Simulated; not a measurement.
# Cost against accuracy in the optics of Li2SiPbS4, part 2 of 2

Settings are changed, step by step, from a base run on Li2SiPbS4.

DFT, PBE, plane-wave PAW, default files, scalar-relativistic, independent-particle optical response without local fields.

So far, electronic dielectric constant ε∞, mean over x, y and z (by symmetry where fewer were run): step 2 (spectrum, PBE, no local fields) 7.67; step 5 (static response with local fields, r2SCAN) 6.45.

## 6. Spin-orbit coupling

Spin-orbit coupling splits p, d and f bands, most on heavy atoms, and doubles the states to solve for.

This step: DFT, PBE, plane-wave PAW, default files, with spin-orbit coupling, independent-particle optical response without local fields.

Contents of input.yaml:

```yaml
crystal:
  lattice:
    - [-3.2309, 3.2309, 3.86665]
    - [3.2309, -3.2309, 3.86665]
    - [3.2309, 3.2309, -3.86665]
  atoms:
    - { symbol: Pb, position: [0.5, 0.5, 0.0] }
    - { symbol: S, position: [0.03401, 0.65219, 0.0] }
    - { symbol: S, position: [0.96599, 0.96599, 0.61818] }
    - { symbol: S, position: [0.65219, 0.03401, 0.0] }
    - { symbol: S, position: [0.34781, 0.34781, 0.38182] }
    - { symbol: Si, position: [0.0, 0.0, 0.0] }
    - { symbol: Li, position: [0.25, 0.75, 0.5] }
    - { symbol: Li, position: [0.75, 0.25, 0.5] }
kpoints:
  mp_grid: { grid: [5, 5, 5] }
scf:
  occupations: { method: fixed }
hamiltonian:
  xc: pbe
  pseudopotentials: { kind: paw_fr }
magnetization:
  noncollinear: true
  spin_orbit: true
output:
  optics:
    e_range: [0, 14]
    de: 0.05
    sigma: 0.1
    nscf_kmesh: { grid: [6, 6, 6] }
    bands: { spectra_wanted_up_to: 14 }
```

Launch:

```console
> dft run input.yaml --threads 4 --pin off --max-ram 8192MiB --backend cpu --events-out ev --progress --plain --runs-dir out
```

Numbers of over 12 decimals in the logs are rounded to 6 here.

The program printed:

```text
[...]
Crystal: 8 atoms, lattice volume = 161.451 Å³
Basis set: ecut = 420 eV, 3117 PW (Γ)
Bands: 64, of which v1, the nominal top of the filled ones, is band 48 counted from 1 (47 counted from 0)
[...]
k-points: 18 of 125 (time reversal used)
[...]
SCF 1 converged in 11 iterations: F = -16605.920652 eV  dr2 = 4.14e-12
[...]
SCF converged after 11 iterations
Magnetization: |M| = 0.0000 μB,  M = (+0.0000, +0.0000, +0.0000) μB
[...]
Free energy (F): -16605.920652 eV
[...]
Fermi energy:    5.024912 eV
[...]
(head of the table of spectra)
# eps_inf(xx yy zz) = 8.281912 8.281912 8.326095
# eps_inf_bands = all
# eps_inf_summed_bands(xx yy zz) = 8.225693 8.225693 8.268514
# eps_inf_completed(xx yy zz) = 8.281912 8.281912 8.326095
# k_sum = mesh_cells
# eps2_relative_error = 0.0021
# eps_inf_relative_error = 0.0038
# f_sum_n_eff(xx yy zz) = 34.067685 34.067685 33.869094 of n_electrons = 48.000000
# f_sum_n_eff_momentum_only(xx yy zz) = 38.289868 38.289868 38.176354
# n_bands = 142
# n_bands_set_by = photon_energy
# valid_up_to_ev = 19.934357
# evaluated_top_ev = 66.200000
# all_electron_strengths = true
# band_completion = completed
# lanczos_steps = 7
# wanted_up_to_ev = 14.000000
# change_inside_cells = 0.0001 (estimated)
```

Run time: 6.1 min. Hardware: 4 threads of Arm Neoverse V2, shared host; peak memory 4 GiB; 20 min of CPU time.

This step gave:

| Quantity | Value |
| --- | --- |
| electronic dielectric constant ε∞, mean over x, y and z (by symmetry where fewer were run) | 8.297 |
| absorption onset, first axis (α over 10⁴ cm⁻¹, or the direct gap if that lies higher) | 1.617 eV |
| main peak of Im epsilon, first axis | 2.910 eV |
| photocurrent from vertical transitions in a film 500 nm thick on a perfect mirror (two passes), AM1.5G, no front reflection, all carriers collected | 24.89 mA/cm² |
| least direct gap on the mesh | 1.617 eV |
| bands summed | 142 |
| spectra valid up to | 19.93 eV |
| program's estimate of the k-sum error in Im epsilon | 0.21 % |
| electrons in the f-sum | 34.07 |

The Im ε, E ∥ x or y has structure finer than the step of the table below, so its rows give means over 1 eV, whole bins alone (the curve runs from 0 to 14 eV). Peaks (eV: height): base run 3.4: 11.1, 4.2: 9.47, 6.7: 8.68; spin-orbit coupling 2.9: 9.09, 5.2: 7.13, 6.7: 8.56.

The runs together, line E ∥ x or y. Table of Im ε, E ∥ x or y by photon energy; means over each step:

| photon energy (eV) | base run | spin-orbit coupling |
| --- | --- | --- |
| 1 | 0 | 0.0205 |
| 2 | 0.395 | 3.44 |
| 3 | 7.70 | 7.47 |
| 4 | 8.23 | 6.16 |
| 5 | 6.12 | 6.21 |
| 6 | 6.61 | 6.85 |
| 7 | 7.82 | 7.71 |
| 8 | 5.14 | 5.25 |
| 9 | 4.59 | 4.65 |
| 10 | 3.44 | 3.37 |
| 11 | 2.28 | 2.22 |
| 12 | 1.38 | 1.41 |
| 13 | 0.909 | 0.925 |

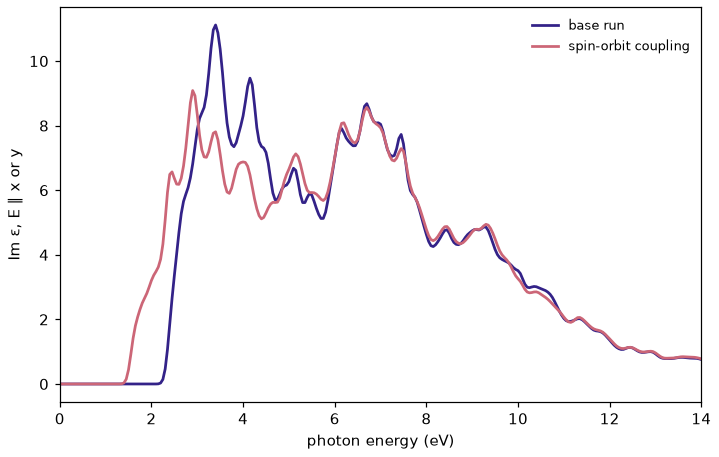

Im ε, E ∥ x or y against photon energy.

ε∞ goes from 7.67 to 8.30, the least direct gap goes from 2.44 to 1.62 eV, the onset goes from 2.44 to 1.62 eV and the main peak goes from 3.39 to 2.91 eV, at 6.1 times the base run's time.

## 7. Runs side by side

Missteps, static runs and runs along another axis are left out of this table.

Times are for 4 threads of Arm Neoverse V2, shared host. Results by setting:

| no. | run | electronic dielectric constant ε∞, mean over x, y and z (by symmetry where fewer were run) | absorption onset, first axis (α over 10⁴ cm⁻¹, or the direct gap if that lies higher) (eV) | main peak of Im epsilon, first axis (eV) | time | memory (GiB) |
| --- | --- | --- | --- | --- | --- | --- |
| 1 | spectrum | 7.671 | 2.438 | 3.394 | 59 s | 1.5 |
| 2 | functional LDA | 8.223 | 2.257 | 3.228 | 58 s | 1.5 |
| 3 | functional r2SCAN | 6.715 | 2.821 | 3.810 | 92 s | 2.0 |
| 4 | spin-orbit coupling | 8.297 | 1.617 | 2.910 | 6.1 min | 4.0 |

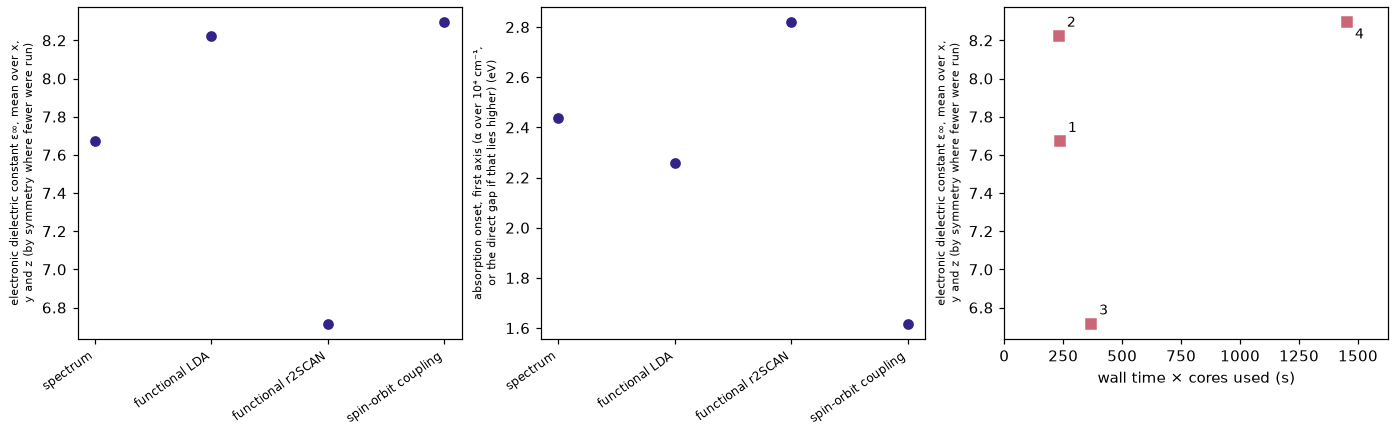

The series as plots; the last panel sets the first result against cost, with the runs numbered as in the table.

## 8. What came out

```
electronic dielectric constant ε∞, mean over x, y and z (by symmetry where fewer were run) (independent particles)                                  : 7.67
absorption onset, first axis (α over 10⁴ cm⁻¹, or the direct gap if that lies higher)                                                               : 2.44 eV
main peak of Im epsilon, first axis                                                                                                                 : 3.39 eV
photocurrent from vertical transitions in a film 500 nm thick on a perfect mirror (two passes), AM1.5G, no front reflection, all carriers collected : 6.98 mA/cm²
electronic dielectric constant ε∞, mean over x, y and z (by symmetry where fewer were run) (static response with local fields, r2SCAN)              : 6.45
```

What this shows: ε∞ moves most in “functional r2SCAN” (-12 %), “spin-orbit coupling” (+8 %) and “functional LDA” (+7 %). Lines 0.1 eV wide carry a tail of absorption under the direct gap, past the threshold already at 2.27 eV. Across the runs of step 7 the electronic dielectric constant ε∞, mean over x, y and z (by symmetry where fewer were run) runs from 6.71 (functional r2SCAN) to 8.30 (spin-orbit coupling), while the wall time spans a factor of 6.2. In the base spectrum excitons and phonon-assisted transitions are missing, and so are local fields; PBE gaps are as a rule too small, which pulls the onset down and ε∞ up, while the missing spin-orbit coupling works the other way with such heavy atoms. In the base run ε includes the program's bounded estimate of what the bands above those summed add. Spin-orbit coupling is left out of the base run although heavy atoms are present.

[Logs are printed without paths, hosts, clocks, repeated set-up lines and the standing remarks that a program may print on its own settings, such as how far it seeks lower states.]

[Hosts, paths, dates, database ids (printed as entryN), source tags and the programs' standing remarks are cut or masked in the printed files.]
